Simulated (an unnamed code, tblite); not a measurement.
# Nido-2,3-C2B4H8 (Et for H, site b on B) (C₄H₁₂B₄): spin-state energies by level

Is the singlet the ground state of nido-2,3-C2B4H8 (Et for H, site b on B) (C₄H₁₂B₄)? Other spin states are computed and compared level by level.

Computed with the unnamed code, Gaussian basis. Level: as each input shows.

Levels to be run: triplet, at the geometry of the singlet (GFN1-xTB, GFN2-xTB, PBE0-D4/def2-TZVP, PBE-D4/def2-TZVP, r2SCAN-D4/def2-TZVP); the singlet's energies come from earlier runs.

2 further runs of the same task are left out: 2 set aside as unsound or not needed.

## 1. The relaxed structure

The singlet was relaxed beforehand with PBE-D4/def2-SVP.

20 atoms, charge 0, spin multiplicity 1.

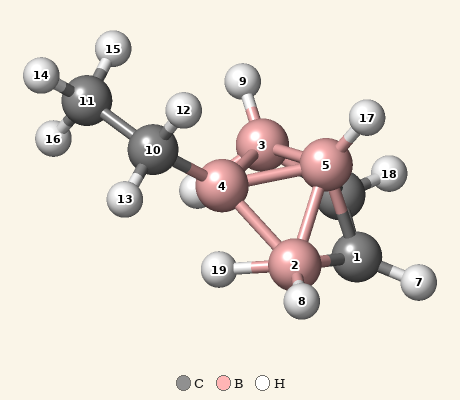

The geometry (carbon grey, boron pink, hydrogen white); atoms are numbered from 1 in the order of the file.

## 2. Triplet at the fixed geometry, GFN1-xTB

Tight binding, by tblite at 300 K electronic temperature and without a spin-polarisation term:

```python
tblite.interface.Calculator('GFN1-xTB', numbers, positions, charge=0, uhf=2).singlepoint()
```

Energy -551.8586 eV.

## 3. Triplet at the fixed geometry, GFN2-xTB

Tight binding, by tblite at 300 K electronic temperature and without a spin-polarisation term:

```python
tblite.interface.Calculator('GFN2-xTB', numbers, positions, charge=0, uhf=2).singlepoint()
```

Energy -526.7104 eV.

## 4. Triplet at the fixed geometry, PBE0-D4/def2-TZVP

Contents of in.yaml:

```yaml
crystal:
  periodic: [false, false, false]
  atoms:
    - {symbol: C, position_ang: [-1.086852, -2.262911, -0.162833]}
    - {symbol: B, position_ang: [-1.420176, -1.034006, 0.696678]}
    - {symbol: B, position_ang: [0.593447, -0.682793, -1.156337]}
    - {symbol: B, position_ang: [-0.252745, 0.220658, 0.151380]}
    - {symbol: B, position_ang: [0.306956, -1.410219, 0.447227]}
    - {symbol: C, position_ang: [-0.044324, -2.079904, -1.124580]}
    - {symbol: H, position_ang: [-1.381912, -3.284950, 0.125639]}
    - {symbol: H, position_ang: [-2.068796, -0.984585, 1.714276]}
    - {symbol: H, position_ang: [1.623570, -0.346000, -1.688624]}
    - {symbol: C, position_ang: [0.130442, 1.613252, 0.819113]}
    - {symbol: C, position_ang: [0.844857, 2.602943, -0.112167]}
    - {symbol: H, position_ang: [0.779308, 1.387886, 1.693250]}
    - {symbol: H, position_ang: [-0.778307, 2.084987, 1.250769]}
    - {symbol: H, position_ang: [1.113353, 3.544154, 0.409277]}
    - {symbol: H, position_ang: [1.781078, 2.172145, -0.522458]}
    - {symbol: H, position_ang: [0.209252, 2.878608, -0.980075]}
    - {symbol: H, position_ang: [1.113069, -1.808151, 1.250002]}
    - {symbol: H, position_ang: [0.447404, -2.963998, -1.562046]}
    - {symbol: H, position_ang: [-1.617138, 0.057395, -0.018165]}
    - {symbol: H, position_ang: [-0.292477, 0.295519, -1.230338]}
basis:
  gaussian: {orbitals: def2-TZVP}
magnetization: {spin_polarized: true, initial_magnetization: 2}
hamiltonian: {xc: pbe0, dispersion: d4}
scf: {omitted_lower_state_checks: [starts]}
output: {orbitals: {seedname: orbitals}}
```

Started as:

```bash
$ dft run in.yaml --threads 2 --pin off --events-out ev --progress --plain --max-ram 32768MiB --backend cuda --devices 0, --max-vram 18GiB
```

The program printed:

```text
Functional definition: PBE0
  name "PBE0"
  cite "Adamo & Barone, J. Chem. Phys. 110, 6158 (1999) doi:10.1063/1.478522"
  cite "Perdew, Burke & Ernzerhof, Phys. Rev. Lett. 77, 3865 (1996) doi:10.1103/PhysRevLett.77.3865"
  parent pbe
  parameter a = 0.25
  parameter kappa = 0.804
  parameter beta = 0.06672455060314922
  exchange = (1 - a)*pbe_x(kappa = kappa, mu = beta*pi^2/3) + a*exact_x
  correlation = pbe_c(beta = beta)
these checks for a lower state are left out or cut short: starts
1924 factors; their error is unknown
mean field evaluation 1: about -7023.6140 eV, gradient 5.3e1 eV
mean field evaluation 2: about -7011.7349 eV, gradient 6.9e1 eV
mean field evaluation 4: about -7037.6838 eV, gradient 5.8e0 eV
mean field evaluation 8: about -7037.8700 eV, gradient 2.6e-1 eV
mean field evaluation 16: about -7037.8497 eV, gradient 2.5e-3 eV
mean field -7037.84968549 eV, -258.6362055159 hartree, gradient 2.1e-5 eV, S^2 2.012319; 0 other end points of the search recorded, 0 dependent functions left out
reference -7037.84973013 eV, -258.6362071562 hartree; 29, 27 occupied and 291, 293 virtual orbitals, 1924 factors
Total energy: -7038.27717106 eV, -258.6519153208 hartree
Checks for a lower state left out: starts
```

Wall time 19 s (1 × H100 (card shared with other runs) with 2 threads of AMD EPYC 7R13, shared host); peak host memory 0.93 GiB.

Report: HOMO -2.67 eV, LUMO -5.33 eV (over both spins; with the spin held, an empty level of the minority spin lies below the top filled one); ⟨S²⟩ 2.012 (pure: 2.00).

## 5. Triplet at the fixed geometry, PBE-D4/def2-TZVP

start.molden holds the orbitals of an earlier run on this state, given as this run's starting guess.

in.yaml, as its differences from that of step 4:

```diff
@@ -24,5 +24,5 @@
 basis:
-  gaussian: {orbitals: def2-TZVP}
+  gaussian: {orbitals: def2-TZVP, initial_orbitals: start.molden}
 magnetization: {spin_polarized: true, initial_magnetization: 2}
-hamiltonian: {xc: pbe0, dispersion: d4}
+hamiltonian: {xc: pbe, dispersion: d4}
 scf: {omitted_lower_state_checks: [starts]}
```

Same command.

The program printed:

```text
Functional definition: PBE
  name "PBE"
  cite "Perdew, Burke & Ernzerhof, Phys. Rev. Lett. 77, 3865 (1996) doi:10.1103/PhysRevLett.77.3865"
  parent pbe
  parameter kappa = 0.804
  parameter beta = 0.06672455060314922
  exchange = pbe_x(kappa = kappa, mu = beta*pi^2/3)
  correlation = pbe_c(beta = beta)
these checks for a lower state are left out or cut short: starts
1924 factors; their error is unknown
mean field evaluation 1: about -7036.2836 eV, gradient 7.1e0 eV
mean field evaluation 2: about -7036.4270 eV, gradient 1.6e-1 eV
mean field evaluation 4: about -7036.3814 eV, gradient 3.4e-3 eV
mean field evaluation 8: about -7036.3814 eV, gradient 8.2e-6 eV
mean field -7036.38143445 eV, -258.5822482855 hartree, gradient 8.2e-6 eV, S^2 2.006346; 0 other end points of the search recorded, 0 dependent functions left out
reference -7036.38149523 eV, -258.5822505191 hartree; 29, 27 occupied and 291, 293 virtual orbitals, 1924 factors
Total energy: -7036.88613491 eV, -258.6007956850 hartree
Checks for a lower state left out: starts
```

Wall time 17 s (1 × H100 (card shared with other runs) with 2 threads of AMD EPYC 7R13, shared host); peak host memory 0.89 GiB.

HOMO -1.83 eV, LUMO -6.20 eV (over both spins; with the spin held, an empty level of the minority spin lies below the top filled one); ⟨S²⟩ 2.006 (pure: 2.00).

## 6. Triplet at the fixed geometry, r2SCAN-D4/def2-TZVP

in.yaml, as its differences from that of step 5:

```diff
@@ -26,3 +26,3 @@
 magnetization: {spin_polarized: true, initial_magnetization: 2}
-hamiltonian: {xc: pbe, dispersion: d4}
+hamiltonian: {xc: r2scan, dispersion: d4}
 scf: {omitted_lower_state_checks: [starts]}
```

Launched as before.

The program printed:

```text
Functional definition: r2SCAN
  name "r2SCAN"
  cite "Furness, Kaplan, Ning, Perdew & Sun, J. Phys. Chem. Lett. 11, 8208 (2020) doi:10.1021/acs.jpclett.0c02405"
  cite "Furness, Kaplan, Ning, Perdew & Sun, J. Phys. Chem. Lett. 11, 9248 (2020) doi:10.1021/acs.jpclett.0c03077"
  parent r2scan
  parameter k0 = 0.174
  parameter k1 = 0.065
  parameter a1 = 4.9479
  exchange = r2scan_x(k0 = k0, k1 = k1, a1 = a1)
  correlation = r2scan_c
these checks for a lower state are left out or cut short: starts
1924 factors; their error is unknown
mean field evaluation 1: about -7042.5755 eV, gradient 4.2e0 eV
mean field evaluation 2: about -7042.6398 eV, gradient 7.0e-2 eV
mean field evaluation 4: about -7042.6040 eV, gradient 1.0e-3 eV
mean field evaluation 8: about -7042.6040 eV, gradient 2.4e-5 eV
mean field -7042.60398839 eV, -258.8109229251 hartree, gradient 2.4e-5 eV, S^2 2.016825; 0 other end points of the search recorded, 0 dependent functions left out
reference -7042.60400939 eV, -258.8109236965 hartree; 29, 27 occupied and 291, 293 virtual orbitals, 1924 factors
Total energy: -7042.73554505 eV, -258.8157575429 hartree
Checks for a lower state left out: starts
```

It took 15 s on 1 × H100 (card shared with other runs) with 2 threads of AMD EPYC 7R13, shared host; peak host memory 0.97 GiB.

Report: HOMO -1.98 eV, LUMO -5.96 eV (over both spins; with the spin held, an empty level of the minority spin lies below the top filled one); ⟨S²⟩ 2.017 (pure: 2.00).

## 7. Triplet less singlet, vertical

The singlet's energies are those of its earlier runs, whose logs aren't repeated here.

```
              level  triplet less singlet, vertical (eV)     time
           GFN1-xTB                               +4.983        –
           GFN2-xTB                               +4.923        –
   PBE-D4/def2-TZVP                               +4.708     32 s
r2SCAN-D4/def2-TZVP                               +4.693     32 s
  PBE0-D4/def2-TZVP                               +4.843     34 s
```

Times add the two runs. Tight binding without a spin term can't rank spin states.

## 8. What came out

```
                                                quantity                                      value
triplet less singlet, vertical, functionals in def2-TZVP  +4.693 (r2SCAN-D4) to +4.843 eV (PBE0-D4)
```

In words: All functionals put the triplet above the singlet, over a spread of 0.150 eV. The checks for a lower triplet were left out, so another state of that spin may lie lower. These are electronic energies, without zero-point motion, entropy or surroundings.
